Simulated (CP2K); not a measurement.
# HF/3-21G run of BrF (bromine fluoride)

Aim: the energy change on altering one bond length of BrF (bromine fluoride) at HF/3-21G, from 2 runs. 

Program for the calculation: CP2K 2026.2.

7 further runs of the same task are left out: 6 that didn't finish, 1 set aside as unsound or not needed.

**The experiment to reproduce.**

From NIST CCCBDB, for the gas: dipole moment 1.42 D.

The results are compared with them further down.

## Step 1: The molecule

BrF has 2 atoms, charge 0, and is taken as a singlet. As SMILES, `FBr`. The coordinates come from a PBE0-D4/def2-TZVP relaxation.

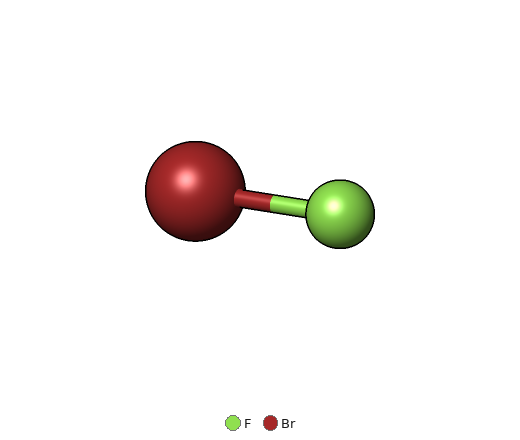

Viewed from a chosen angle; fluorine green, bromine red.

## Step 2: The energy at HF/3-21G

calc.inp reads:

```
&FORCE_EVAL
 METHOD QS
 &DFT
  BASIS_SET_FILE_NAME ./3_21g.basis
  POTENTIAL_FILE_NAME POTENTIAL
  &QS
   METHOD GAPW
   EPS_DEFAULT 1.0E-10
  &END
  # real-space grids
  &MGRID
   CUTOFF 280
   REL_CUTOFF 50
   NGRIDS 4
  &END
  &POISSON
   PERIODIC NONE
   POISSON_SOLVER MULTIPOLE
  &END
  # self-consistent field
  &SCF
   SCF_GUESS ATOMIC
   EPS_SCF 1.0E-07
   MAX_SCF 80
   ADDED_MOS 5
   &DIAGONALIZATION
    ALGORITHM STANDARD
   &END
   &MIXING
    METHOD DIRECT_P_MIXING
    ALPHA 0.4
   &END
  &END
  # exchange and correlation
  &XC
   &XC_FUNCTIONAL NONE
   &END
   &HF
    FRACTION 1
    &SCREENING
     EPS_SCHWARZ 1.0E-10
    &END
    &MEMORY
     MAX_MEMORY 1050
    &END
   &END
  &END
  &PRINT
   &MOMENTS
    PERIODIC F
    REFERENCE COM
    MAX_MOMENT 1
   &END
   &MO ON
    ENERGIES T
    OCCUPATION_NUMBERS T
    NDIGITS 6
    &EACH
     QS_SCF 0
    &END
    ADD_LAST NUMERIC
   &END
   &LOWDIN ON
   &END
   &HIRSHFELD OFF
   &END
  &END
 &END
 &SUBSYS
  &CELL
   ABC 7 7 8.8
   PERIODIC NONE
  &END
  &COORD
   F      0.000000     0.000000     0.023210
   Br     0.000000     0.000000     1.776730
  &END
  &TOPOLOGY
   &CENTER_COORDINATES
   &END
  &END
  &KIND F
   BASIS_SET 3-21G
   POTENTIAL ALL
   LEBEDEV_GRID 194
   RADIAL_GRID 100
  &END
  &KIND Br
   BASIS_SET 3-21G
   POTENTIAL ALL
   LEBEDEV_GRID 194
   RADIAL_GRID 100
  &END
 &END
&END

&GLOBAL
 PROJECT_NAME calc
 RUN_TYPE ENERGY
 PRINT_LEVEL MEDIUM
&END
```

Run with:

```
$ OMP_NUM_THREADS=1 cp2k.psmp calc.inp > calc.out
```

Standard output:

```text
CP2K| version string:                                       CP2K version 2026.2
[...]
 GLOBAL| Method name                                                        CP2K
[...]
 GLOBAL| Run type                                                         ENERGY
[...]
 DFT| Spin restricted Kohn-Sham (RKS) calculation                            RKS
 DFT| Multiplicity                                                             1
[...]
 DFT| Charge                                                                   0
[...]
 QS| Method:                                                                GAPW
[...]
 QS| Density cutoff [a.u.]:                                                140.0
[...]
 QS| Relative density cutoff [a.u.]:                                        25.0
[...]
                             - Atoms:                                          2
[...]
                             - Spherical basis functions:                     31
[...]
 Number of electrons:                                                         44
[...]
     1 P_Mix/Diag. 0.40E+00    0.6     0.50669727     -2658.8206272186 -2.66E+03
[...]
    14 DIIS/Diag.  0.76E-07    0.1     0.00000006     -2658.8833377010  4.55E-13
  *** SCF run converged in    14 steps ***
[...]
  Overlap energy of the core charge distribution:               0.00000011956814
  Self energy of the core charge distribution:               -795.69562953079969
  Core Hamiltonian energy:                                  -2067.61755109854948
  Hartree energy:                                              83.69036139932776
  Exchange-correlation energy:                                  0.00000000000000
  Hartree-Fock Exchange energy:                               -99.74937313706987
[...]
                     Mulliken Population Analysis
 #  Atom  Element  Kind  Atomic population                           Net charge
       1     F        1          9.406744                             -0.406744
       2     Br       2         34.593256                              0.406744
 # Total charge                             44.000000                 -0.000000
[...]
  Dipole moment [Debye]
    X=  0.3336482E-09 Y=  0.3336522E-09 Z=  0.1899135E+01  Total=      1.8991349
 ENERGY| Total FORCE_EVAL ( QS ) energy [hartree]          -2658.883337700997799
[...]
```

Run time: 2.2 s. Hardware: 1 thread of Arm Neoverse V2, shared host; peak memory 0.3 GiB.

## Step 3: The distorted shape, same level

calc.inp reads:

```
&FORCE_EVAL
    METHOD QUICKSTEP
    &DFT
        BASIS_SET_FILE_NAME ./3_21g.basis
        POTENTIAL_FILE_NAME POTENTIAL
        CHARGE 0
        MULTIPLICITY 1
        &QS
            METHOD GAPW
            EPS_DEFAULT 1.0E-10
        &END QS
        ! real-space grids
        &MGRID
            CUTOFF 280
            REL_CUTOFF 50
            NGRIDS 4
        &END MGRID
        &POISSON
            PERIODIC NONE
            POISSON_SOLVER MULTIPOLE
        &END POISSON
        &SCF
            SCF_GUESS ATOMIC
            EPS_SCF 1.0E-07
            MAX_SCF 100
            ADDED_MOS 10
            &DIAGONALIZATION
                ALGORITHM STANDARD
            &END DIAGONALIZATION
            &MIXING
                METHOD DIRECT_P_MIXING
                ALPHA 0.4
            &END MIXING
        &END SCF
        ! functional
        &XC
            &XC_FUNCTIONAL NONE
            &END XC_FUNCTIONAL
            &HF
                FRACTION 1
                &SCREENING
                    EPS_SCHWARZ 1.0E-10
                    SCREEN_ON_INITIAL_P F
                &END SCREENING
                &INTERACTION_POTENTIAL
                    POTENTIAL_TYPE COULOMB
                &END INTERACTION_POTENTIAL
                &MEMORY
                    MAX_MEMORY 1050
                &END MEMORY
            &END HF
        &END XC
        &PRINT
            &MOMENTS
                PERIODIC F
                REFERENCE COM
                MAX_MOMENT 1
            &END MOMENTS
            &MO ON
                ENERGIES T
                OCCUPATION_NUMBERS T
                NDIGITS 6
                &EACH
                    QS_SCF 0
                &END EACH
                ADD_LAST NUMERIC
            &END MO
            &LOWDIN ON
            &END LOWDIN
            &HIRSHFELD OFF
            &END HIRSHFELD
        &END PRINT
    &END DFT
    &SUBSYS
        ! box in angstrom
        &CELL
            ABC [angstrom] 7 7 9.6
            PERIODIC NONE
        &END CELL
        &COORD
            SCALED T
            F    0.50000000   0.50000000   0.36300521
            Br   0.50000000   0.50000000   0.63699479
        &END COORD
        &KIND F
            BASIS_SET 3-21G
            POTENTIAL ALL
            LEBEDEV_GRID 194
            RADIAL_GRID 100
        &END KIND
        &KIND Br
            BASIS_SET 3-21G
            POTENTIAL ALL
            LEBEDEV_GRID 194
            RADIAL_GRID 100
        &END KIND
    &END SUBSYS
&END FORCE_EVAL

&GLOBAL
    PROJECT_NAME calc
    RUN_TYPE ENERGY
    PRINT_LEVEL MEDIUM
&END GLOBAL
```

Run with:

```
$ OMP_NUM_THREADS=1 cp2k.psmp -i calc.inp -o calc.out
```

Standard output:

```text
CP2K| version string:                                       CP2K version 2026.2
[...]
 GLOBAL| Method name                                                        CP2K
[...]
 GLOBAL| Run type                                                         ENERGY
[...]
 *** WARNING in qs_environment.F:2210 :: More added MOs requested than     ***
 *** available. The full set of unoccupied MOs will be used. Use           ***
 *** 'ADDED_MOS -1' to always use all available MOs and to get rid of this ***
[...]
 DFT| Spin restricted Kohn-Sham (RKS) calculation                            RKS
 DFT| Multiplicity                                                             1
[...]
 DFT| Charge                                                                   0
[...]
 QS| Method:                                                                GAPW
[...]
 QS| Density cutoff [a.u.]:                                                140.0
[...]
 QS| Relative density cutoff [a.u.]:                                        25.0
[...]
                             - Atoms:                                          2
[...]
                             - Spherical basis functions:                     31
[...]
 Number of electrons:                                                         44
[...]
     1 P_Mix/Diag. 0.40E+00    0.6     0.53515418     -2658.3633652885 -2.66E+03
[...]
    14 DIIS/Diag.  0.68E-07    0.1     0.00000004     -2658.7483866490 -1.36E-12
  *** SCF run converged in    14 steps ***
[...]
  Overlap energy of the core charge distribution:               0.00000000000000
  Self energy of the core charge distribution:               -795.69562953079969
  Core Hamiltonian energy:                                  -2068.00258767680089
  Hartree energy:                                              84.02345408750512
  Exchange-correlation energy:                                  0.00000000000000
  Hartree-Fock Exchange energy:                               -99.52072035210105
[...]
                     Mulliken Population Analysis
 #  Atom  Element  Kind  Atomic population                           Net charge
       1     F        1          9.180923                             -0.180923
       2     Br       2         34.819077                              0.180923
 # Total charge                             44.000000                 -0.000000
[...]
  Dipole moment [Debye]
    X=  0.3052723E-09 Y=  0.3052708E-09 Z=  0.2534312E+01  Total=      2.5343115
 ENERGY| Total FORCE_EVAL ( QS ) energy [hartree]          -2658.748386648977885
[...]
```

Run time: 2.3 s. Hardware: 1 thread of Arm Neoverse V2, shared host; peak memory 0.32 GiB.

## Step 4: Results

At HF/3-21G:

| quantity | value |
| --- | --- |
| first shape: total energy | -2658.88334 Eh |
| first shape: dipole moment | 1.90 D |
| first shape: HOMO energy | -11.80 eV |
| first shape: LUMO energy | 2.22 eV |
| first shape: HOMO–LUMO gap | 14.01 eV |
| distorted shape: total energy | -2658.74839 Eh |
| distorted shape: dipole moment | 2.53 D |
| distorted shape: HOMO energy | -12.31 eV |
| distorted shape: LUMO energy | -3.27 eV |
| distorted shape: HOMO–LUMO gap | 9.04 eV |
| energy change with the F1–Br2 bond stretched from 1.754 to 2.630 Å | 3.672 eV |

One bond (distorted shape) is far stretched, which a spin-restricted single reference describes badly; a broken-symmetry solution may lie lower. With the F1–Br2 bond stretched from 1.754 to 2.630 Å the energy rises by 3.67 eV (354 kJ/mol). The first shape isn't relaxed at this level, so the change isn't measured from a minimum. A restricted reference can't describe the breaking bond well at this length. Experiment gives 1.42 D for the dipole moment (NIST CCCBDB), so the computed value is 0.48 D (34 %) too high.
